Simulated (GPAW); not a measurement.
# Cost against accuracy in the optics of SiNi3, part 2 of 2

How far do the settings move the optical read-outs of SiNi3? The cell comes from an older database entry, whose edges can differ from later determinations, mostly by under a per cent.

GPAW 26.7.0; DFT, PBE, plane-wave PAW (GPAW data sets), scalar-relativistic, RPA, optical limit.

So far. Step 2 (Ground state): There are states at the Fermi level within the smearing, so the occupations stay smeared and the carriers get a Drude term.

The database entry behind the starting cell differs from later determinations by our own check (an axis about 0.9 % long against later determinations), so it need not match the best structure at ambient conditions.

### Step 8. Broadening, 0.3 eV (continued)

The Im ε has structure finer than the step of the table below, so its rows give means over 1 eV, whole bins alone (the curve runs from 0.305 to 15.0 eV). Peaks (eV: height): base run 1.0: 89.6, 1.4: 65.7; broadening, 0.3 eV 1.1: 44.0.

The runs together. The Im ε by photon energy; means over each step:

```
photon energy (eV)  base run  broadening, 0.3 eV
                 1      50.4                36.7
                 2      25.4                24.1
                 3      8.60                10.0
                 4      7.85                8.16
                 5      9.12                8.64
                 6      8.05                7.70
                 7      5.85                5.81
                 8      4.72                4.70
                 9      4.15                4.08
                10      3.32                3.29
                11      2.26                2.34
                12      1.58                1.74
                13      1.68                1.66
                14      1.26                1.32
```

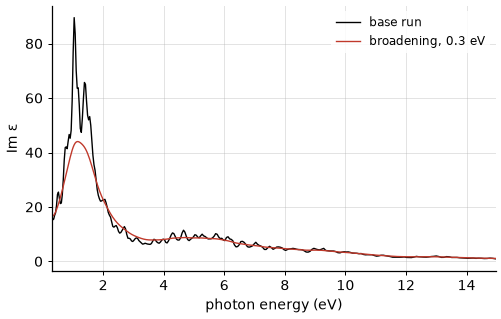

Im ε against photon energy.

### Step 9. Coarser mesh, 6×6×6

A change of the response mesh tests the sum over the zone.

This step: DFT, PBE, plane-wave PAW (GPAW data sets), scalar-relativistic, bands at fixed density (GPAW 26.7.0).

Input file nscf.py:

```python
from ase.dft.bandgap import bandgap
from gpaw import GPAW, FermiDirac

calc = GPAW('gs.gpw').fixed_density(kpts={'size': (6, 6, 6), 'gamma': True}, nbands=56, convergence={'bands': 50},
                                    occupations=FermiDirac(0.05), txt='nscf.txt')
print('gap (eV)', bandgap(calc, output=None)[0])
print('direct gap (eV)', bandgap(calc, direct=True, output=None)[0])
calc.write('full.gpw', mode='all')
```

On the command line:

```
$ OMP_NUM_THREADS=1 python nscf.py
```

Numbers of over 12 decimals in the logs are rounded to 6 here.

Output:

```text
Diagonalizing LCAO Hamiltonian
Converting LCAO to pw mode
convergence criteria:
- Maximum integral of absolute [eigenst]ate change: 4e-08 eV^2 / valence electron
maximum number of iterations: 150

SCF iterations
|iter     |      energy | eigst |  dens |  magmom |
|iter:   1||             | +2.62 |       |  +0.0002|
|iter:   2||             | +1.62 |       |  +0.0002|
|iter:   3||             | +0.48 |       |  +0.0002|
[...]
|iter:  10||             | -6.37 |       |  +0.0002|
|iter:  11||             | -7.20 |       |  +0.0002|
|iter:  12||             | -7.77c|       |  +0.0002|
SCF steps: 12
  __  _  _
 | _ |_)|_||  |
 |__||  | ||/\| - 26.7.0

Versions:
  Python: 3.12.14
  ASE:    3.29.0
  Numpy:  2.5.5
  Scipy:  1.18.1
  Libxc:  7.0.0

Input parameters:
  mode=PW(ecut=500.0),
  convergence={'bands': 50},
  gpts=array([20, 20, 20]),
  kpts=MonkhorstPack(size=(6, 6, 6), gamma=True),
  maxiter=150,
  nbands=56,
  occupations=Occupations(name='fermi-dirac', width=0.05, fixmagmom=False),
  parallel={},
  xc=XC(name='PBE')

--- standard output ---
gap (eV) 0.0
direct gap (eV) 0.0
```

Run time: 49 s. Hardware: 1 thread of Arm Neoverse V1, shared host; peak memory 0.21 GiB.

### Step 10. Dielectric function on the coarser mesh, 6×6×6

This step: DFT, PBE, plane-wave PAW (GPAW data sets), scalar-relativistic, RPA, optical limit (GPAW 26.7.0).

Input file df.py:

```python
from gpaw.response.df import DielectricFunction

df = DielectricFunction('full.gpw', frequencies={'type': 'nonlinear', 'domega0': 0.03, 'omega2': 8},
                        ecut=50,
                        eta=0.05,
                        nbands=50,
                        rate=0.03,
                        txt='df.txt')
for direction in ['x']:
    df.get_dielectric_function(xc='RPA', direction=direction, filename=f'df_{direction}.csv')
```

On the command line:

```
$ OMP_NUM_THREADS=1 python df.py
```

Output:

```text
Using integrator: PointIntegrator
NonLinearFrequencyDescriptor(from 0.000 to 96.040 eV, 537 points)
Nonperiodic BCs:  [False False False]
Using integrator: PointIntegrator
NonLinearFrequencyDescriptor(from 0.000 to 96.040 eV, 537 points)
Nonperiodic BCs:  [False False False]
Using integrator: PointIntegrator

Calculating chi0 body with:
    Ground state adapter containing:
    Number of spins: 2
    Number of kpoints: 216
    Number of irreducible kpoints: 20
    Number of completely occupied states: 22
    Number of partially occupied states: 28

[...]
Integral kind: spectral function wings

Calculating drude chi0 with:
    Number of frequency points:537
    Plasma frequency decay rate: 0.03 eV

    Ground state adapter containing:
    Number of spins: 2
    Number of kpoints: 216
    Number of irreducible kpoints: 20
    Number of completely occupied states: 22
    Number of partially occupied states: 28

Symmetries of q_c:
    Direct symmetries (Uq -> q): 48
    Indirect symmetries (TUq -> q): 0
In total 48 allowed symmetries.

20 groups of equivalent kpoints. 90.740741% reduction.

Integral kind: intraband
Plasma frequency:
[[1.33+0.j 0.  +0.j 0.  +0.j]
 [0.  +0.j 1.33+0.j 0.  +0.j]
 [0.  +0.j 0.  +0.j 1.33+0.j]]
```

It took 13 s on 1 thread; peak memory 0.25 GiB.

The sum runs over mesh points 0.30 Å⁻¹ apart with no interpolation, so peaks are partly noise of the mesh, and the Drude plasma energy, a sum over the Fermi surface, isn't converged.

The Im ε has structure finer than the step of the table below, so its rows give means over 1 eV, whole bins alone (the curve runs from 0.305 to 15.0 eV). Peaks (eV: height): base run 1.0: 89.6, 1.4: 65.7; dielectric function on the coarser mesh, 6×6×6 0.7: 91.8, 1.1: 112, 1.8: 46.2.

The runs together. The Im ε by photon energy; means over each step:

```
photon energy (eV)  base run  dielectric function on the coarser mesh, 6×6×6
                 1      50.4                                            56.9
                 2      25.4                                            25.2
                 3      8.60                                            8.78
                 4      7.85                                            8.22
                 5      9.12                                            8.06
                 6      8.05                                            9.00
                 7      5.85                                            5.42
                 8      4.72                                            4.22
                 9      4.15                                            4.76
                10      3.32                                            3.14
                11      2.26                                            2.02
                12      1.58                                            1.88
                13      1.68                                            1.66
                14      1.26                                            1.23
```

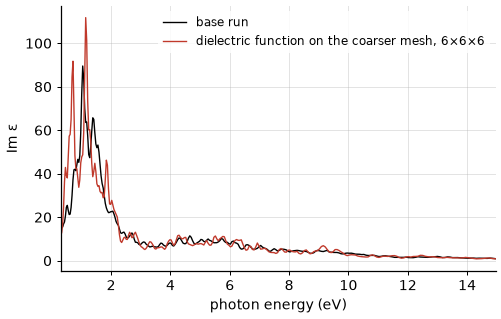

Im ε, plotted against photon energy.

### Step 11. What came out

The carriers' damping of 0.03 eV is typed, not computed; it shapes the response at the lowest energies. The magnetic state comes from one start and need not be the lowest. In this version of GPAW the matrix elements of the optical limit are incomplete, which can lower ε − 1 by up to a tenth where first-row anions or d states rule, and shift it by more in d metals. GPAW's carrier term has the form −ωp²/(ω + i·rate)², which damps like twice the rate and fails at low energy, so the curves leave the lowest energies out. In the base run the sum runs over mesh points 0.18 Å⁻¹ apart with no interpolation, so peaks are partly noise of the mesh, and the Drude plasma energy, a sum over the Fermi surface, isn't converged.

[Machine, clock and banner lines and Python warnings are left out of the logs.]

[Logs are printed without paths, hosts, clocks, repeated set-up lines and the standing remarks that a program may print on its own settings, such as how far it seeks lower states.]

[Hosts, paths, dates, database ids (printed as entryN), source tags and the programs' standing remarks are cut or masked in the printed files.]
